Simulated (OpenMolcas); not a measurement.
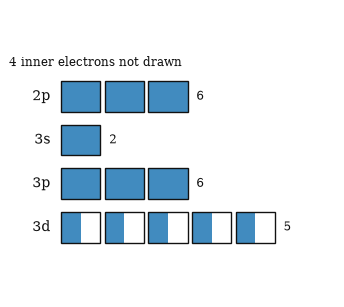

Figure 1. The outer shells of the leading configuration of the lowest level: a box for each of the 2l + 1 orbitals, shaded by the share of the shell that is filled, with the electron count at the right.

Multiconfigurational calculation, with input and output: Ni⁵⁺

System: Ni⁵⁺.
Method: state-averaged SS-CASPT2, IPEA shift 0.25, imaginary shift 0.1 hartree, active space 5 electrons in the shell 3d, basis ANO-RCC-VTZP, DKH2 scalar Hamiltonian, spin-orbit coupling by RASSI with atomic mean-field integrals (OpenMolcas).

Results in brief:

- outcome: converged
- lowest level: 3d⁵ ⁶S₅/₂
- first excited level: 3d⁵ ⁴G₅/₂, 44,996 cm⁻¹
- energy of the lowest spin-free term: −1512.40820 hartree
- energy of the lowest spin-orbit level: −1512.40857 hartree
- CASPT2 correlation energy: −0.0695 hartree
- largest spread among components of a term: 49.1 cm⁻¹
- lowest reference weight: 0.988
- hardware: 1 CPU thread, shared host
- wall time: 6.5 s

Remarks:

The run is of multi-state type; this report uses its single-state energies. Limits: only configurations of the active space are included.

Input file:
```
&GATEWAY
Coord
1

Ni 0.0 0.0 0.0
Basis=ANO-RCC-VTZP
Group=XYZ
NoMove
AngMom=0.0 0.0 0.0
AMFI
&SEWARD
&RASSCF
FileOrb=start.orb
Symmetry=1
Spin=6
nActEl=5 0 0
Inactive=3 6
Ras2=5 0
CIRoot=1 1 1
SDav=1
CIMx=300
Iter=120 100
PrWF=0.3
OrbListing=Nothing
MaxOrb=0
Atom
>>> COPY $Project.JobIph JOB001
&RASSCF
FileOrb=start.orb
Symmetry=1
Spin=4
nActEl=5 0 0
Inactive=3 6
Ras2=5 0
CIRoot=24 24 1
SDav=24
CIMx=300
Iter=120 100
PrWF=0.3
OrbListing=Nothing
MaxOrb=0
Atom
>>> COPY $Project.JobIph JOB002
&RASSCF
FileOrb=start.orb
Symmetry=1
Spin=2
nActEl=5 0 0
Inactive=3 6
Ras2=5 0
CIRoot=75 75 1
SDav=75
CIMx=300
Iter=120 100
PrWF=0.3
OrbListing=Nothing
MaxOrb=0
Atom
>>> COPY $Project.JobIph JOB003
&RASSI
NrOfJobIphs=3 1 24 75
1
1 2 3 4 5 6 7 8 9 10 11 12 13 14 15 16 17 18 19 20 21 22 23 24
1 2 3 4 5 6 7 8 9 10 11 12 13 14 15 16 17 18 19 20 21 22 23 24 25 26 27
28 29 30 31 32 33 34 35 36 37 38 39 40 41 42 43 44 45 46 47 48 49 50 51
52 53 54 55 56 57 58 59 60 61 62 63 64 65 66 67 68 69 70 71 72 73 74 75
IphNames
JOB001
JOB002
JOB003
EJob
SpinOrbit
DIPRint=1.0
SOCoupling=1000.0
Subsets=2
MEES
Property=10
'ANGMOM' 1 'ANGMOM' 2 'ANGMOM' 3 'MLTPL  1' 1 'MLTPL  1' 2 'MLTPL  1' 3
'AMFI' 1 'AMFI' 2 'AMFI' 3 'MLTPL  2' 6
SOProperty=3
'ANGMOM' 1 'ANGMOM' 2 'ANGMOM' 3
>>> COPY JOB001 $Project.JobIph
&CASPT2
Multistate=1 1
Frozen=3 6
IPEA=0.25
Imaginary=0.1
MaxIter=60
WThr=0.0 0.3 0.05
PrWF=0.5
NoMix
>>> COPY JOB002 $Project.JobIph
&CASPT2
Multistate=24 1 2 3 4 5 6 7 8 9 10 11 12 13 14 15 16 17 18 19 20 21 22
23 24
Frozen=3 6
IPEA=0.25
Imaginary=0.1
MaxIter=60
WThr=0.0 0.3 0.05
PrWF=0.5
NoMix
>>> COPY JOB003 $Project.JobIph
&CASPT2
Multistate=75 1 2 3 4 5 6 7 8 9 10 11 12 13 14 15 16 17 18 19 20 21 22
23 24 25 26 27 28 29 30 31 32 33 34 35 36 37 38 39 40 41 42 43 44 45 46
47 48 49 50 51 52 53 54 55 56 57 58 59 60 61 62 63 64 65 66 67 68 69 70
71 72 73 74 75
NoMult
Frozen=3 6
IPEA=0.25
Imaginary=0.1
MaxIter=60
WThr=0.0 0.3 0.05
PrWF=0.5
NoMix
```

The file start.orb holds starting orbitals from an earlier step. A driver script formed the levels outside the program, from RASSI's spin-orbit matrix and the CASPT2 energies (for multi-state variants, the effective Hamiltonian), averaged over the components of each term or state. The log and the time are those of the CASPT2 step.

Log (extracts):
```
--- CASPT2 ---
Orbital specifications:
      -----------------------

      Symmetry species                           1   2
                                                ag  au
      Frozen orbitals                            3   6
      Inactive orbitals                          0   0
      Active orbitals                            5   0
      Secondary orbitals                        22  23
      Deleted orbitals                           0   0
      Number of basis functions                 30  29
Type of calculation                        SS-CASPT2
      Fock operator                              state-specific
      IPEA shift                                 0.25
      Real shift                                 0.00
      Imaginary shift                            0.10
      The input orbitals will be transformed to quasi-canonical
Reference energy:       -1512.3386816549
      E2 (Non-variational):      -0.0695066545
      Shift correction:          -0.0000069147
      E2 (Variational):          -0.0695135691
      Total energy:           -1512.4081952240
      Residual norm:              0.0000000000
      Reference weight:           0.99374
      Contributions to the CASPT2 correlation energy
      Active & Virtual Only:         -0.0695066545
      One Inactive Excited:           0.0000000000
      Two Inactive Excited:           0.0000000000
::    CASPT2 Root  1     Total energy:  -1512.40819522
--- CASPT2 ---
Orbital specifications:
      -----------------------

      Symmetry species                           1   2
                                                ag  au
      Frozen orbitals                            3   6
      Inactive orbitals                          0   0
      Active orbitals                            5   0
      Secondary orbitals                        22  23
      Deleted orbitals                           0   0
      Number of basis functions                 30  29
Type of calculation                        MS-CASPT2
      Fock operator                              state-specific
      IPEA shift                                 0.25
      Real shift                                 0.00
      Imaginary shift                            0.10
      The input orbitals will be transformed to quasi-canonical
Reference energy:       -1512.1248475607
      E2 (Non-variational):      -0.0779038948
      Shift correction:          -0.0000092699
      E2 (Variational):          -0.0779131647
      Total energy:           -1512.2027607254
      Residual norm:              0.0000000750
      Reference weight:           0.99250
      Contributions to the CASPT2 correlation energy
      Active & Virtual Only:         -0.0779038948
      One Inactive Excited:           0.0000000000
      Two Inactive Excited:           0.0000000000
Reference energy:       -1512.1248475607
      E2 (Non-variational):      -0.0779148581
      Shift correction:          -0.0000092850
      E2 (Variational):          -0.0779241431
      Total energy:           -1512.2027717038
      Residual norm:              0.0000000752
      Reference weight:           0.99250
      Contributions to the CASPT2 correlation energy
      Active & Virtual Only:         -0.0779148581
      One Inactive Excited:           0.0000000000
      Two Inactive Excited:           0.0000000000
::    CASPT2 Root  1     Total energy:  -1512.20276073
::    CASPT2 Root  2     Total energy:  -1512.20277170
::    CASPT2 Root  3     Total energy:  -1512.20274964
::    CASPT2 Root  4     Total energy:  -1512.20276657
::    CASPT2 Root  5     Total energy:  -1512.20278853
::    CASPT2 Root  6     Total energy:  -1512.20276992
::    CASPT2 Root  7     Total energy:  -1512.20276022
::    CASPT2 Root  8     Total energy:  -1512.20274968
::    CASPT2 Root  9     Total energy:  -1512.20274020
::    CASPT2 Root 10     Total energy:  -1512.18006636
::    CASPT2 Root 11     Total energy:  -1512.18006568
::    CASPT2 Root 12     Total energy:  -1512.18007051
::    CASPT2 Root 13     Total energy:  -1512.15903060
::    CASPT2 Root 14     Total energy:  -1512.15901990
::    CASPT2 Root 15     Total energy:  -1512.15900170
::    CASPT2 Root 16     Total energy:  -1512.15901808
::    CASPT2 Root 17     Total energy:  -1512.15901700
::    CASPT2 Root 18     Total energy:  -1512.07413269
::    CASPT2 Root 19     Total energy:  -1512.07413026
::    CASPT2 Root 20     Total energy:  -1512.07414690
::    CASPT2 Root 21     Total energy:  -1512.07416403
::    CASPT2 Root 22     Total energy:  -1512.07423692
::    CASPT2 Root 23     Total energy:  -1512.07424874
::    CASPT2 Root 24     Total energy:  -1512.07423566
::    MS-CASPT2 Root  1     Total energy:  -1512.20304437
::    MS-CASPT2 Root  2     Total energy:  -1512.20294006
::    MS-CASPT2 Root  3     Total energy:  -1512.20283191
::    MS-CASPT2 Root  4     Total energy:  -1512.20280006
::    MS-CASPT2 Root  5     Total energy:  -1512.20277191
::    MS-CASPT2 Root  6     Total energy:  -1512.20272353
--- CASPT2 ---
Orbital specifications:
      -----------------------

      Symmetry species                           1   2
                                                ag  au
      Frozen orbitals                            3   6
      Inactive orbitals                          0   0
      Active orbitals                            5   0
      Secondary orbitals                        22  23
      Deleted orbitals                           0   0
      Number of basis functions                 30  29
Type of calculation                        SS-CASPT2
      Fock operator                              state-specific
      IPEA shift                                 0.25
      Real shift                                 0.00
      Imaginary shift                            0.10
      The input orbitals will be transformed to quasi-canonical
Reference energy:       -1512.0338690978
      E2 (Non-variational):      -0.0764035217
      Shift correction:          -0.0000091626
      E2 (Variational):          -0.0764126843
      Total energy:           -1512.1102817821
      Residual norm:              0.0000000353
      Reference weight:           0.99251
      Contributions to the CASPT2 correlation energy
      Active & Virtual Only:         -0.0764035217
      One Inactive Excited:           0.0000000000
      Two Inactive Excited:           0.0000000000
Reference energy:       -1512.0338690978
      E2 (Non-variational):      -0.0764439579
      Shift correction:          -0.0000092264
      E2 (Variational):          -0.0764531843
      Total energy:           -1512.1103222821
      Residual norm:              0.0000000373
      Reference weight:           0.99249
      Contributions to the CASPT2 correlation energy
      Active & Virtual Only:         -0.0764439579
      One Inactive Excited:           0.0000000000
      Two Inactive Excited:           0.0000000000
::    CASPT2 Root  1     Total energy:  -1512.11028178
::    CASPT2 Root  2     Total energy:  -1512.11032228
::    CASPT2 Root  3     Total energy:  -1512.11021689
::    CASPT2 Root  4     Total energy:  -1512.11029297
::    CASPT2 Root  5     Total energy:  -1512.11027374
::    CASPT2 Root  6     Total energy:  -1512.11020812
::    CASPT2 Root  7     Total energy:  -1512.11043165
::    CASPT2 Root  8     Total energy:  -1512.11025228
::    CASPT2 Root  9     Total energy:  -1512.11031047
::    CASPT2 Root 10     Total energy:  -1512.11029805
::    CASPT2 Root 11     Total energy:  -1512.11034174
::    CASPT2 Root 12     Total energy:  -1512.11031625
::    CASPT2 Root 13     Total energy:  -1512.11024396
::    CASPT2 Root 14     Total energy:  -1512.08414542
::    CASPT2 Root 15     Total energy:  -1512.08414238
::    CASPT2 Root 16     Total energy:  -1512.08416217
::    CASPT2 Root 17     Total energy:  -1512.08414218
::    CASPT2 Root 18     Total energy:  -1512.08416761
::    CASPT2 Root 19     Total energy:  -1512.07740009
::    CASPT2 Root 20     Total energy:  -1512.07740621
::    CASPT2 Root 21     Total energy:  -1512.07743393
::    CASPT2 Root 22     Total energy:  -1512.07741978
::    CASPT2 Root 23     Total energy:  -1512.07745184
::    CASPT2 Root 24     Total energy:  -1512.07742039
::    CASPT2 Root 25     Total energy:  -1512.07744858
::    CASPT2 Root 26     Total energy:  -1512.05125978
::    CASPT2 Root 27     Total energy:  -1512.05124471
::    CASPT2 Root 28     Total energy:  -1512.05127674
::    CASPT2 Root 29     Total energy:  -1512.05125825
::    CASPT2 Root 30     Total energy:  -1512.05129273
```

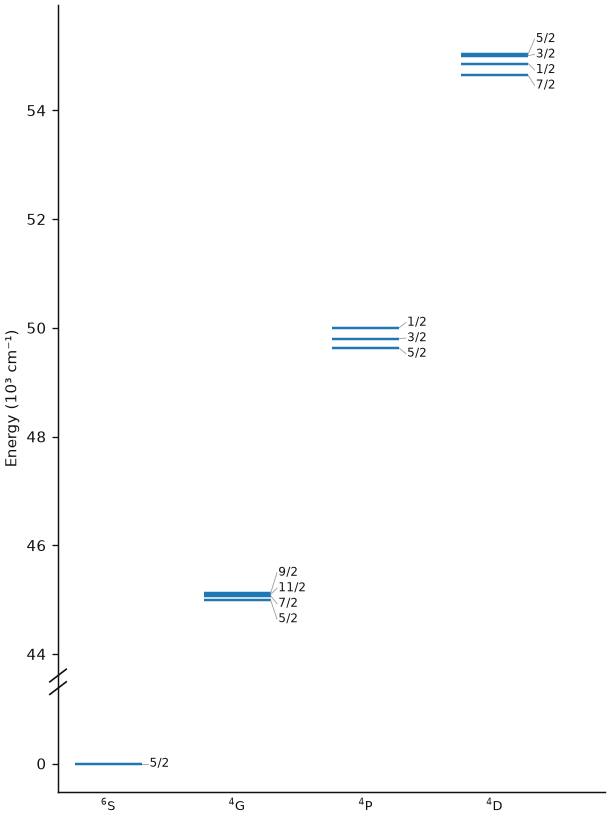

Figure 2. Level diagram of Ni⁵⁺ (nickel, Z = 28). The lowest level is 3d⁵ ⁶S₅/₂. The first excited level, 3d⁵ ⁴G₅/₂, lies at 45,000 cm⁻¹. All levels drawn have even parity, so no electric dipole line joins them. The leading LS term holds 97 % of a level on average. The ground level has g = 2.002. Spin-orbit coupling puts the ground level 82.2 cm⁻¹ below the lowest spin-free term.

```
Configuration   Level  E (cm⁻¹)  Landé g
          3d⁵   ⁶S₅/₂         0    2.002
          3d⁵   ⁴G₅/₂    45,000    0.572
          3d⁵   ⁴G₇/₂    45,070    0.985
          3d⁵  ⁴G₁₁/₂    45,100    1.273
          3d⁵   ⁴G₉/₂    45,120    1.172
          3d⁵   ⁴P₅/₂    49,630    1.581
          3d⁵   ⁴P₃/₂    49,810    1.702
          3d⁵   ⁴P₁/₂    50,010    2.615
          3d⁵   ⁴D₇/₂    54,650    1.428
          3d⁵   ⁴D₁/₂    54,860    0.053
          3d⁵   ⁴D₃/₂    55,010    1.230
          3d⁵   ⁴D₅/₂    55,030    1.387
```
